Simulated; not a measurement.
# Al32O47 (V_O): charge-transition level (+1/0) of V_O above the valence top against share of exact exchange, fitted and tested on a withheld row

System: Al32O47 (V_O), 32 Al and 47 O in the cell. Cell as run: a = 10.278, b = 10.278, c = 10.278 Å, angles 55.3, 55.3, 55.3°, 79 atoms. From the study “How the gap and the level of V_O in Al2O3 (R-3c) follow the exchange fraction”.

Method: plane-wave PAW DFT; relaxations with PBEsol, then single points with PBEsol and PBE0 form with several shares of exact exchange, on supercells at fixed charge in a uniform background. Settings shared by all rows: PAW set soft 1. The atoms were held at the semilocal structure, so a distortion that exact exchange would bring is missing. Only the charges 0 and +1 were run, each from one start, so (+1/0) need not be a change between stable states.

One row a share; atoms held at the PBEsol structures; the zone centre alone.

Results; the value marked ? is withheld:

| share of exact exchange | charge-transition level (+1/0) of V_O above the valence top (eV) |
| --- | --- |
| 0.1 | ? |
| 0.2 | 4.029 |
| 0.25 | 4.368 |
| 0.3 | 4.709 |
| 0.4 | 5.395 |

Choose a law, fit it, and give the withheld charge-transition level (+1/0) of V_O above the valence top (share of exact exchange = 0.1).

**Law.** With the atoms held, the exchange term enters the Hamiltonian in proportion to its share α and the orbitals change little, so a charge-transition level of a localised state, formed from total energies and counted from the valence top, moves nearly on a straight line in α. In symbols, E = c0 + c1 α, with charge-transition level (+1/0) of V_O above the valence top in eV.

**Fit.** Least squares on 4 rows: the means are 0.2875 for α and 4.62525 for the value; the sums about the means are Sxx = 0.021875 and Sxy = 0.149462. So c1 = Sxy/Sxx = 6.83257 and c0 = 4.62525 − c1 × 0.2875 = 2.66089.

| share of exact exchange | α | computed | fit | computed − fit |
| --- | --- | --- | --- | --- |
| 0.2 | 0.2 | 4.029 | 4.0274 | 0.0016 |
| 0.25 | 0.25 | 4.368 | 4.3690 | -0.0010 |
| 0.3 | 0.3 | 4.709 | 4.7107 | -0.0017 |
| 0.4 | 0.4 | 5.395 | 5.3939 | 0.0011 |

The slope is 0.683 eV for each 0.1 of exact exchange.

**Prediction.** At share of exact exchange = 0.1, α = 0.1, so the law predicts 3.3441 eV. The computed value is 3.355 eV, 0.0109 above the prediction (0.3 % of it). The row lies beyond the fitted rows, so this is an extrapolation. The miss is 7.9 times the rms residual of the fit, 0.0014.

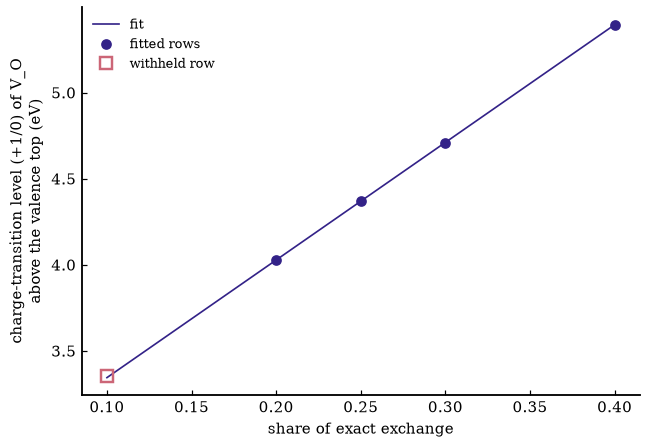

The rows, the fitted law and the withheld row.

Measured cost of this study's runs, whether or not they are used above, on shared hosts:

| run | level | formula | atoms | charge | k-mesh | cutoff | hardware | runs | wall time |
| --- | --- | --- | --- | --- | --- | --- | --- | --- | --- |
| SCF, from a saved state | PBE0-type hybrid | Al32O47 | 79 | 0 | 1×1×1 | 420 eV | 1 × NVIDIA GB200 (shared by up to 2 runs) with 32 threads of Arm Neoverse V2 | 3 | 3.5 to 5.2 s each |
| SCF and fields at the nuclei, from a saved state | PBE0-type hybrid, spin-polarised | Al32O47 | 79 | +1 | 1×1×1 | 420 eV | 1 × NVIDIA GB200 (shared by up to 2 runs) with 32 threads of Arm Neoverse V2 | 3 | 8.7 to 10 s each |
| SCF and bands | PBE0-type hybrid | Al2O3 | 10 | 0 | 2×2×2 | 420 eV | 1 × NVIDIA GB200 (shared by up to 2 runs) with 32 threads of Arm Neoverse V2 | 3 | 13 to 25 s each |
| place-levels (post-processing) | PBE0-type hybrid | Al32O47 | 79 | 0 | – | – | 32 threads of Arm Neoverse V2 | 1 | 0.12 s |

Each time is that of one step. Some steps read the files of earlier runs, which need not all be listed here.

[Hosts, paths, dates, database ids (printed as entryN), source tags and the programs' standing remarks are cut or masked in the printed files.]
